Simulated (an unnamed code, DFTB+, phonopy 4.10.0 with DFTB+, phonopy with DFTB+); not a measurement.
# CsHgF3 (Pm-3m): a ladder of cost for phonons, part 2 of 3

What does a cheap method lose on the vibrations of CsHgF3 (Pm-3m)?

unnamed code; DFT LDA, scalar-relativistic, plane waves, PAW (first level; the others are named where they enter).

So far. Step 2 (A probe with smearing): A gap of 0.44 eV opens on this mesh, so the crystal is taken as an insulator; the start stands at -3.3 GPa. Step 4 (Tight relaxation): The pressure is down to 0.003 GPa, small enough for phonons. The relaxed cell has a = 4.489 Å (conventional setting).

## 5. Linear response in the unnamed code

Linear response needs no supercell and no finite shift, so it serves as the reference. The response to a field is asked too, for the Born charges and infrared strengths. Its interpolated bands hold the LO-TO term, so only solved modes are compared with the displaced cells.

input.yaml

```yaml
crystal:
  lattice:
    - [4.4890072361, 0.0, 0.0]
    - [0.0, 4.4890072361, 0.0]
    - [0.0, 0.0, 4.4890072361]
  atoms:
    - { symbol: Cs, position: [0.0, 0.0, 0.0] }
    - { symbol: Hg, position: [0.5, 0.5, 0.5] }
    - { symbol: F, position: [0.0, 0.5, 0.5] }
    - { symbol: F, position: [0.5, 0.0, 0.5] }
    - { symbol: F, position: [0.5, 0.5, 0.0] }
kpoints:
  mp_grid: { grid: [8, 8, 8] }
hamiltonian:
  xc: lda
scf:
  occupations: { method: fixed }
output:
  eigenvalues: true
phonons:
  method: dfpt
  dielectric: true
  rigid_motions: translations
  qmesh: [2, 2, 2]
  temperatures: { t_max: 1000, t_step: 50 }
  qpath:
    path:
      - [[0.0, 0.0, 0.0], [0.0, 0.5, 0.0], [0.5, 0.5, 0.0], [0.0, 0.0, 0.0], [0.5, 0.5, 0.5], [0.0, 0.5, 0.0]]
      - [[0.5, 0.5, 0.5], [0.5, 0.5, 0.0]]
    npoints: 12
```

Command:

```bash
> dft run input.yaml --threads 2 --pin off --max-ram 5120MiB --backend cpu --events-out ev --progress --plain --runs-dir out
```

Numbers of over 12 decimals in the logs are rounded to 6 here.

Output:

```text
[...]
Crystal: 5 atoms, lattice volume = 90.459 Å³
Basis set: ecut = 420 eV, 1791 PW (Γ), exchange–correlation on 64×64×64 points (8 copies of the dense FFT grid, shifted against one another)
Bands: 30, of which v1, the nominal top of the filled ones, is band 25 counted from 1 (24 counted from 0)
Symmetry: 48 space group operations
k-points: 170 of 512 (irreducible under 2 space group operations, time reversal used)
[...]
SCF iter   1: F=—  HF=-21410.280561 eV  |F-HF|=—  |Δ(HF+E_count)|=         —  Δρ=1.76e-2  dr2=2.06e-1  ethr=1.77e-3  ⟨swp⟩=5.1  Hψ=18321  notcnv=0  defer=417
[...]
SCF iter   9: F=-21410.224087 eV  HF=-21410.224087 eV  |F-HF|=3.64e-12  |Δ(HF+E_count)|=  1.24e-10  Δρ=1.08e-7  dr2=1.11e-11  ethr=1.00e-12  ⟨swp⟩=11.7  Hψ=30681  notcnv=0
SCF 1 converged in 9 iterations: F = -21410.224087 eV  dr2 = 1.11e-11
[...]
NSCF: frozen V_eff on 52 k-points
DFPT response loops at Γ: preconditioner auto → Resta (q_TF=auto, 2.472 Å⁻¹)  ε∞=11.8 (no band partly filled); β = 1.00, the filter's whole step (`scf.mixing.beta` (0.50) is not read by the response loops at its default; to damp them type it under 1.00, their step now; it binds the ground state too); Broyden in place of MSR1
── the response to a field inside a basis, on 8×8×8 k-points: an SCF that follows is theirs, and a resumed run solves both again ──
Bands: 26, of which v1, the nominal top of the filled ones, is band 25 counted from 1 (24 counted from 0)
k-points: 20 of 512
[...]
Eigensolver: Dense (20 Hₖ)
SCF iter   1: F=—  HF=-21410.205307 eV  |F-HF|=—  |Δ(HF+E_count)|=         —  Δρ=7.03e-4  dr2=9.09e-5  ethr=1.00e-1
[...]
SCF iter   4: F=-21410.205260 eV  HF=-21410.205260 eV  |F-HF|=2.40e-8  |Δ(HF+E_count)|=   1.78e-6  Δρ=8.75e-6  dr2=6.47e-8  ethr=7.87e-9
SCF 1 converged in 4 iterations: F = -21410.205260 eV  dr2 = 6.47e-8
[...]
DFPT response loops at q = (0, 0, -0.5) (fractional): preconditioner auto → Resta (q_TF=auto, 2.472 Å⁻¹)  ε∞=11.8 (no band partly filled); β = 1.00, the filter's whole step (`scf.mixing.beta` (0.50) is not read by the response loops at its default; to damp them type it under 1.00, their step now; it binds the ground state too); Broyden in place of MSR1
[...]
SCF converged after 9 iterations
Free energy (F): -21410.224087 eV
[...]
Internal energy: -21410.224087 eV  (E = F + TS)
E sigma→0 (E₀):  -21410.224087 eV
Fermi energy:    6.248303 eV
[...]
--- Band table (eV; the first three rows and the last of 170) ---
  k-point 0: bands = [... 21 lower, 3.3975, 3.7519, 3.7519, 3.7519, 6.6763, 12.3623, 12.3623, 13.9105, ... 1 higher]
  k-point 1: bands = [... 21 lower, 3.4339, 3.6716, 3.7605, 3.7605, 7.0279, 12.4722, 12.5543, 13.9502, ... 1 higher]
  k-point 2: bands = [... 21 lower, 3.4401, 3.7861, 3.8509, 3.8509, 7.9222, 12.7510, 12.7783, 14.3226, ... 1 higher]
  k-point 169: bands = [... 21 lower, 4.3411, 4.3411, 6.2483, 6.2483, 11.8527, 11.9488, 11.9488, 11.9488, ... 1 higher]
--- Phonons (Γ-DFPT): 4 representative perturbations + reference, on 170 of 512 k-points (Σ response iterations 13) ---
  k mesh reduced under 2 symmetry operations, with k and −k counted as one. Each operation leaves every solved perturbation unchanged. A smaller set is not considered because the run solves the response to a homogeneous field
  ASR residual: 6.895e-5 → 0.000e0 eV/Å²; symmetrization residual: 1.908e-5 eV/Å²
  ASR residual per site (eV/Å²): 4.04e-5 6.90e-5 4.50e-5 4.50e-5 4.50e-5
  Γ frequencies (cm⁻¹): 0.00 0.00 0.00 61.64 61.64 61.64 62.56 62.56 62.56 85.68 85.68 85.68 389.11 389.11 389.11
  ε∞ (high-frequency dielectric tensor):
        3.388260     0.000000     0.000000
        0.000000     3.388260     0.000000
        0.000000     0.000000     3.388260
  ε⁰ (static dielectric tensor: ions relaxed, cell fixed):
       16.050257    -0.000000     0.000000
       -0.000000    16.050257    -0.000000
        0.000000    -0.000000    16.050257
  ε⁰ − ε∞ (ionic part):
       12.661997    -0.000000     0.000000
       -0.000000    12.661997    -0.000000
        0.000000    -0.000000    12.661997
  softest optical mode at Γ: 61.64 cm⁻¹; the repairs (sum rule, projections) moved no ω² at Γ by more than (2.18 cm⁻¹)²
  Born effective charges Z* (e; rows j = field, columns β = displacement):
    site 0:
         1.36323   -0.00000    0.00000
        -0.00000    1.36323    0.00000
        -0.00000    0.00000    1.36323
    site 1:
         2.68830    0.00000    0.00000
        -0.00000    2.68830    0.00000
        -0.00000    0.00000    2.68830
    site 2:
        -2.10451    0.00000    0.00000
         0.00000   -0.97351    0.00000
         0.00000    0.00000   -0.97351
    site 3:
        -0.97351   -0.00000   -0.00000
        -0.00000   -2.10451    0.00000
         0.00000    0.00000   -0.97351
    site 4:
        -0.97351   -0.00000   -0.00000
         0.00000   -0.97351    0.00000
        -0.00000    0.00000   -2.10451
  Z* charge neutrality: 9.056e-4 e pre-enforcement
  solved inside a basis spanned on kpoints, on 8×8×8 k-points, its susceptibility summed on 12×12×12: ε∞ is read to err by 8.1e-3, Z* by 2.1e-2 e (field_mesh: kpoints solves on kpoints); Z* is corrected for what the basis lacks
  optical modes at Γ without the LO–TO term, one row a degenerate level:
      ω (cm⁻¹)  modes    IR ((D/Å)²/amu)
         61.64      3             0.3218
         62.56      3             0.0000
         85.68      3            10.4422
        389.11      3            15.7376
  optical modes at Γ + LO–TO along q̂ = [1.0000, 0.0000, 0.0000]:
      ω (cm⁻¹)  modes    IR ((D/Å)²/amu)
         61.64      2             0.2145
         62.37      1             0.0015
         62.56      3             0.0000
         85.68      2             6.9615
        163.00      1             2.0740
        389.11      2            10.4917
        439.95      1             6.7584
  optical modes at Γ + LO–TO along q̂ = [0.0000, 1.0000, 0.0000]:
      ω (cm⁻¹)  modes    IR ((D/Å)²/amu)
         61.64      2             0.2145
         62.37      1             0.0015
         62.56      3             0.0000
         85.68      2             6.9615
        163.00      1             2.0740
        389.11      2            10.4917
        439.95      1             6.7584
  optical modes at Γ + LO–TO along q̂ = [0.0000, 0.0000, 1.0000]:
      ω (cm⁻¹)  modes    IR ((D/Å)²/amu)
         61.64      2             0.2145
         62.37      1             0.0015
         62.56      3             0.0000
         85.68      2             6.9615
        163.00      1             2.0740
        389.11      2            10.4917
        439.95      1             6.7584
--- Phonons (arbitrary-q DFPT): 4 irreducible q on the 2×2×2 mesh ---
  q = [0.0000, 0.0000, 0.0000] (star 1, of the zone-centre solve; hermiticity 3.89e-6, symmetrization 2.80e-7): 0.00 0.00 0.00 61.64 61.64 61.64 62.56 62.56 62.56 85.68 85.68 85.68 389.11 389.11 389.11
  q = [0.0000, 0.0000, -0.5000] (star 3, 9 solved perturbations in 975 linear systems a pass and spin channel, the states on 125 of 512 k-point pairs; hermiticity 2.21e-6, symmetrization 1.92e-8): 40.34 40.34 47.54 47.54 71.86 77.40 77.40 81.76 85.99 85.99 123.53 178.64 389.34 389.34 395.32
[...]
sum rule: each row above includes the acoustic sum rule's correction from the zone centre's row sums; it moved no ω² by more than (0.80 cm⁻¹)²
  mesh force constants: q→R imaginary residual 6.36e-18; ASR residual 6.895e-5 → 0.000e0 eV/Å²; symmetrization residual 1.421e-14 eV/Å²
  interpolated dispersion: 75 rows × 15 modes
  density of states and harmonic sums: on the 14×14×14 q-mesh, interpolated from the force constants of a 2×2×2 supercell (with the dipole–dipole term)
  largest difference from the sums on the solved wave vectors: F 1.32e-1 eV, S 1.89e-4 and C_V 5.74e-5 eV/K
  zero-point energy: 0.124372 eV/cell   skipped modes (ω ≤ 0): 24, of them read as no rigid motion or as one in doubt: 21 (8.200e-2 modes/cell left out, lowest -25.63 cm⁻¹)   left out of the sums: 5.54e-3 of the cell's modes: C_V's classical limit lies that fraction below 3 k_B per atom; for a crystal, a wire or a layer, F and S can be off by more, and a phonons.interpolated_qmesh denser along its periods is the remedy for the sampling
```

It took 9.8 min on 2 threads of Intel Xeon Platinum 8488C (Sapphire Rapids), shared host; peak memory 2 GiB; 18 min of CPU time.

Numbers from this step:

| Item | Value |
| --- | --- |
| sum-rule residual before enforcement | 6.90e-5 eV/Å² |
| miss of the charge sum rule | 9.06e-4 e |
| estimated error of the dielectric tensor | 0.008113 |
| estimated error of the Born charges | 0.02142 e |
| lowest frequency on the path | -25.63 cm⁻¹ |
| share of modes beyond 3i cm⁻¹ on the dense interpolated mesh | 0.0036 |
| highest optical zone-centre mode (no LO-TO term) | 389.1 cm⁻¹ |
| lowest optical zone-centre mode | 61.64 cm⁻¹ |
| mean high-frequency dielectric constant | 3.388 |
| largest Born charge in size (third of the trace) | 2.688 e |
| mean static dielectric constant | 16.05 |
| highest mode moved by the LO-TO term | 439.9 cm⁻¹ |
| lowest mode on the q mesh (acoustic ones at the zone centre apart) | -25.63 cm⁻¹ |

Frequencies (cm⁻¹) at each irreducible wavevector; negative means imaginary. Frequencies by wavevector:

```csv
q (fractions),star,mode 1,mode 2,mode 3,mode 4,mode 13,mode 14,mode 15
0 0 0,1,0,0,0,61.64,389.1,389.1,389.1
0 0 -0.5,3,40.34,40.34,47.54,47.54,389.3,389.3,395.3
0 -0.5 -0.5,3,10.5,45.94,48.42,56.61,158.8,389.3,437.6
-0.5 -0.5 -0.5,1,-25.63,-25.63,-25.63,60.52,132.9,132.9,459.6
```

No LO-TO term; unit eigenvectors of the mass-weighted matrix. Modes at Γ, with each element's share of the kinetic energy:

```csv
mode,frequency (cm⁻¹),Cs %,Hg %,F %
1,0.0,34,51,15
2,0.0,34,51,15
3,0.0,34,51,15
4,61.6,63,34,3
5,61.6,63,34,3
6,61.6,63,34,3
7,62.6,0,0,100
8,62.6,0,0,100
9,62.6,0,0,100
10,85.7,3,8,89
11,85.7,3,8,89
12,85.7,3,8,89
13,389.1,0,6,94
14,389.1,0,6,94
15,389.1,0,6,94
```

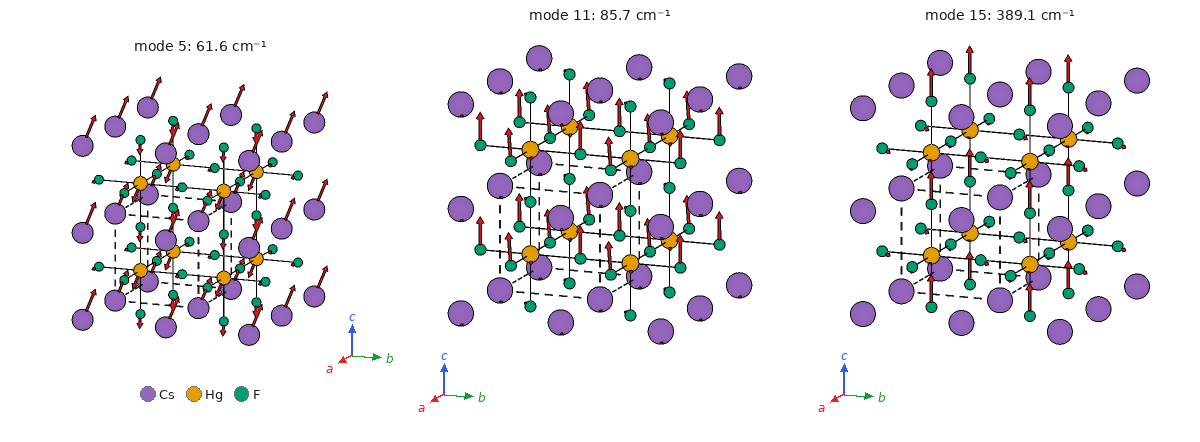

Displacement patterns of modes 5, 11 and 15 at Γ; arrows are exaggerated. 2×2×2 cells are drawn. Some periodic images of atoms are drawn too.

Transverse modes. Infrared lines, with heights relative to the strongest:

```
position (cm⁻¹)  IR intensity ((D/Å)²/amu), degenerate modes summed, relative
             62                                                           2.0
             63                                                           0.0
             86                                                            66
            389                                                           100
```

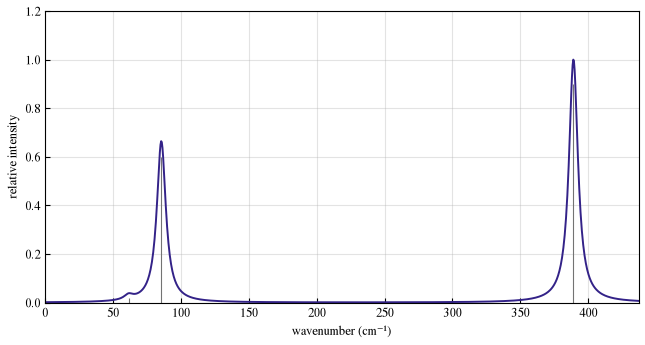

The infrared spectrum, broadened with Lorentzians of width 8 cm⁻¹; bars mark the lines.

The lowest mode on the 2×2×2 mesh, acoustic ones at Γ apart, is imaginary, 26i cm⁻¹.

## 6. Forces on displaced supercells, DFTB+ GFN1-xTB

Moving one atom of a 2×2×2 supercell by 0.03 Å and reading all forces gives a row of force constants; symmetry keeps the number of cells small. Extended tight binding keeps a minimal basis and fitted matrix elements, to save cost against DFT; its parameters were fitted to molecules.

This step: GFN1-xTB tight binding, periodic (DFTB+ 25.1).

forces.py

```python
import os
import numpy as np
from ase.io import read, write
from ase.units import Rydberg
from ase.calculators.dftb import Dftb
from glob import glob

def calculator(label):
    return Dftb(label=label, directory=label, kpts={'size': (4, 4, 4), 'gamma': True}, Hamiltonian_='xTB', Hamiltonian_Method='GFN1-xTB', Hamiltonian_SCCTolerance=1e-8, Hamiltonian_MaxSCCIterations=200, Hamiltonian_Filling='Fermi { Temperature [K] = 300 }', Hamiltonian_Mixer='Broyden { MixingParameter = 0.1 }')

forces = []
for name in sorted(glob('POSCAR-*')):
    atoms = read(name, format='vasp')
    atoms.calc = calculator(name.replace('POSCAR', 'disp'))
    forces.append(atoms.get_forces())
    print(name, 'energy', round(atoms.get_potential_energy(), 6), 'eV  largest force', round(float(abs(forces[-1]).max()), 5), 'eV/A', flush=True)
np.save('forces.npy', np.array(forces))
```

POSCAR

```
Cs Hg F 
 1.0000000000000000
     4.4890072361195097   -0.0000000000000000    0.0000000000000000
    -0.0000000000000000    4.4890072361195097    0.0000000000000000
     0.0000000000000000    0.0000000000000000    4.4890072361195097
 Cs  Hg  F  
   1   1   3
Direct
 -0.0000000000000000  0.0000000000000000  0.0000000000000000
  0.4999999999999999  0.4999999999999999  0.4999999999999999
  0.0000000000000000  0.4999999999999999  0.4999999999999999
  0.4999999999999999  0.0000000000000000  0.4999999999999999
  0.4999999999999999  0.4999999999999999 -0.0000000000000000
```

displace.py

```python
import phonopy
from phonopy.interface.calculator import read_crystal_structure, write_supercells_with_displacements
cell, info = read_crystal_structure('POSCAR', interface_mode='vasp')
ph = phonopy.Phonopy(cell, supercell_matrix=[2, 2, 2], primitive_matrix='P')
ph.generate_displacements(distance=0.03)
write_supercells_with_displacements('vasp', ph.supercell, ph.supercells_with_displacements)
ph.save('phonopy_disp.yaml')
print(len(ph.supercells_with_displacements), 'displaced supercells of', len(ph.supercell), 'atoms')
```

Command:

```bash
> python displace.py
> OMP_NUM_THREADS=2 python forces.py
```

Output:

```text
POSCAR-001 energy -3662.900624 eV  largest force 0.01364 eV/A
POSCAR-002 energy -3662.899332 eV  largest force 0.0997 eV/A
POSCAR-003 energy -3662.900316 eV  largest force 0.03672 eV/A
```

The largest force components lie between 0.014 and 0.100 eV/Å.

## 7. Force constants by phonopy, DFTB+ GFN1-xTB

Forces over shifts give the constants, symmetry fills in the rest, and the drift of the forces is removed so that the acoustic modes vanish at Γ. Only wavevectors that fit the supercell are exact.

phonons.py

```python
import numpy as np
import phonopy

ph = phonopy.load('phonopy_disp.yaml', produce_fc=False, is_nac=False)
f = np.load('forces.npy')
ph.forces = f - f.mean(axis=1, keepdims=True)
ph.produce_force_constants()
ph.symmetrize_force_constants()
ph.run_mesh([2, 2, 2], is_gamma_center=True)
m = ph.get_mesh_dict()
for q, w, x in zip(m['qpoints'], m['weights'], m['frequencies']):
    print('q', np.round(q, 4), 'weight', w, 'THz', np.round(x, 3))
ph.run_mesh([15, 15, 15], is_gamma_center=True)
ph.run_thermal_properties(temperatures=[100, 300], cutoff_frequency=0.05)
for t, F, S, C in zip(*ph.thermal_properties.thermal_properties):
    print(f'T {t:.0f} K  F {F:.3f} kJ/mol  S {S:.3f} J/K/mol  Cv {C:.3f} J/K/mol')
```

Command:

```bash
> python phonons.py
```

Output:

```text
<dir> DeprecationWarning: get_mesh_dict() is deprecated. Use the mesh property to access the Mesh result object; its qpoints, weights, frequencies, eigenvectors, and group_velocities attributes replace the dict keys.
  m = ph.get_mesh_dict()
q [0. 0. 0.] weight 1 THz [-2.444 -2.444 -2.444 -0.    -0.     0.     0.42   0.42   0.42   4.032
  4.032  4.032  5.606  5.606  5.606]
q [-0.5  0.   0. ] weight 3 THz [-1.943 -1.943 -0.068 -0.068  0.998  0.998  1.259  1.393  4.204  4.428
  4.428  4.96   4.96   5.007  6.508]
q [-0.5 -0.5  0. ] weight 3 THz [-2.998 -1.673  0.773  1.158  1.158  1.835  1.835  2.228  3.135  4.394
  4.394  5.131  5.218  5.218  6.269]
q [-0.5 -0.5 -0.5] weight 1 THz [-2.988 -2.988  1.179  1.179  1.179  2.298  2.298  2.298  3.146  3.146
  3.146  3.835  6.032  6.032  6.032]
T 100 K  F 2.546 kJ/mol  S 107.520 J/K/mol  Cv 86.523 J/K/mol
T 300 K  F -31.366 kJ/mol  S 215.327 J/K/mol  Cv 104.778 J/K/mol
```

Numbers from this step:

* share of modes beyond 3i cm⁻¹ on the dense interpolated mesh: 0.1358
* lowest frequency on the path: -99.99 cm⁻¹
* highest optical zone-centre mode (no LO-TO term): 187.0 cm⁻¹
* lowest optical zone-centre mode: -81.52 cm⁻¹
* lowest mode on the q mesh (acoustic ones at the zone centre apart): -99.99 cm⁻¹

No LO-TO term; unit eigenvectors of the mass-weighted matrix. Modes at Γ, with each element's share of the kinetic energy (negative means imaginary):

```
mode  frequency (cm⁻¹)  symmetry  Cs %  Hg %  F %
   1             -81.5       T1u    11     2   87
   2             -81.5       T1u    11     2   87
   3             -81.5       T1u    11     2   87
   4               0.0       T1u    34    51   15
   5               0.0       T1u    34    51   15
   6               0.0       T1u    34    51   15
   7              14.0       T1u    55    39    6
   8              14.0       T1u    55    39    6
   9              14.0       T1u    55    39    6
  10             134.5       T2u     0     0  100
  11             134.5       T2u     0     0  100
  12             134.5       T2u     0     0  100
  13             187.0       T1u     0     7   93
  14             187.0       T1u     0     7   93
  15             187.0       T1u     0     7   93
```

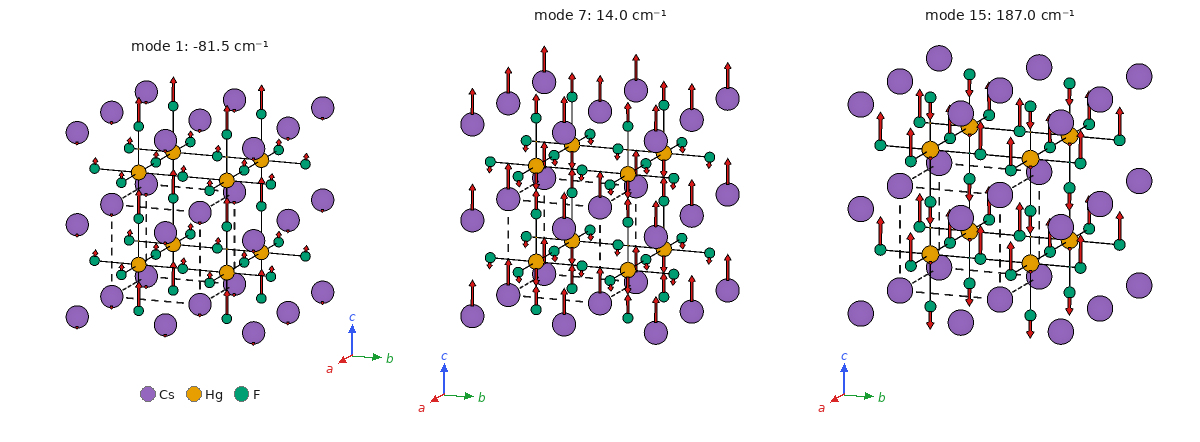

Displacement patterns of modes 1, 7 and 15 at Γ; arrows are exaggerated. 2×2×2 cells are drawn. Some periodic images of atoms are drawn too.

Frequencies (cm⁻¹) at each irreducible wavevector; negative means imaginary. Frequencies by wavevector:

```csv
q (fractions),star,mode 1,mode 2,mode 3,mode 4,mode 13,mode 14,mode 15
0 0 0,1,-81.52,-81.52,-81.52,0,187,187,187
-0.5 0 0,3,-64.83,-64.83,-2.28,-2.28,165.4,167,217.1
-0.5 -0.5 0,3,-99.99,-55.8,25.79,38.63,174,174,209.1
-0.5 -0.5 -0.5,1,-99.67,-99.67,39.33,39.33,201.2,201.2,201.2
```

Phonopy, no LO-TO term. The phonon branches at the labelled points (cm⁻¹):

| point | branch 1 | branch 2 | branch 3 | branch 4 | branch 12 | branch 13 | branch 14 | branch 15 |
| --- | --- | --- | --- | --- | --- | --- | --- | --- |
| Γ | -82 | -82 | -82 | 0 | 134 | 187 | 187 | 187 |
| X | -65 | -65 | -2 | -2 | 165 | 165 | 167 | 217 |
| M | -100 | -56 | 26 | 39 | 171 | 174 | 174 | 209 |
| Γ | -82 | -82 | -82 | 0 | 134 | 187 | 187 | 187 |
| R | -100 | -100 | 39 | 39 | 128 | 201 | 201 | 201 |
| X | -65 | -65 | -2 | -2 | 165 | 165 | 167 | 217 |
| jump to R | -100 | -100 | 39 | 39 | 128 | 201 | 201 | 201 |
| M | -100 | -56 | 26 | 39 | 171 | 174 | 174 | 209 |

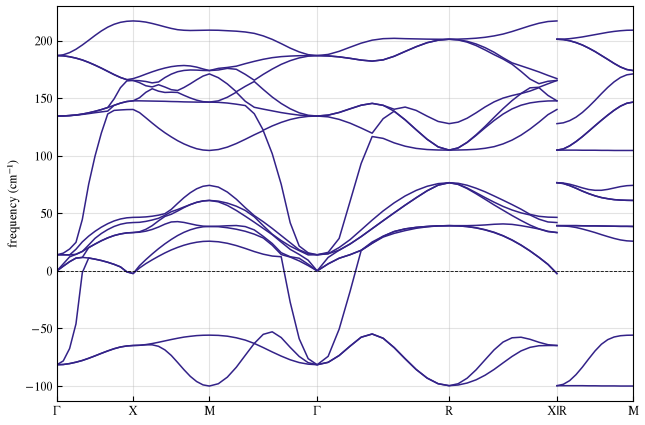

Phonon branches along the path.

The phonon density of states has structure finer than the step of the table below, so its rows give means over 25 cm⁻¹, whole bins alone (the curve runs from -108 to 233 cm⁻¹). Peaks (cm⁻¹: height): Cs 37.8: 0.130; F -58.9: 0.0895, 143.1: 0.135, 179.6: 0.112, 207.6: 0.0799; Hg -58.9: 0.0146, 50.7: 0.0729.

Phonopy on the run's constants, 13x13x13 mesh, Gaussian sigma 2.4 cm-1. The phonon density of states by wavenumber; means over each step; values in 1/cm⁻¹/cell:

```
wavenumber (cm⁻¹)       Cs        F       Hg
              -75  0.00143   0.0381  0.00254
              -50   4.1e-4   0.0254  0.00398
              -25   7.5e-4   1.7e-4   4.7e-5
                0   0.0104   4.6e-4   7.8e-4
               25   0.0775  0.00447   0.0229
               50   0.0289   0.0132   0.0636
               75   1.8e-4  0.00331   0.0153
              100   1.6e-5   0.0185   1.8e-4
              125   8.3e-5   0.0474  0.00178
              150   3.2e-4   0.0844  0.00262
              175   8.0e-5   0.0668  0.00382
              200   1.6e-5   0.0456  0.00205
```

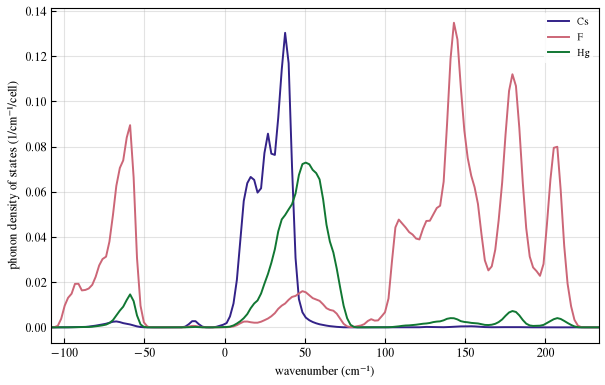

Phonon density of states against wavenumber.

The thermal lines of the log leave the imaginary modes out and are not taken as results.

The top of the spectrum, reached at another wavevector, goes from 460 cm⁻¹ in the first level to 217 cm⁻¹ in the same cell, which was relaxed with LDA and not with GFN1-xTB.

(Continued in part 3 of 3.)

[Host names and launcher messages were left out of these logs when they were recorded.]

[Logs are printed without paths, hosts, clocks, repeated set-up lines and the standing remarks that a program may print on its own settings, such as how far it seeks lower states.]

[Hosts, paths, dates, database ids (printed as entryN), source tags and the programs' standing remarks are cut or masked in the printed files.]
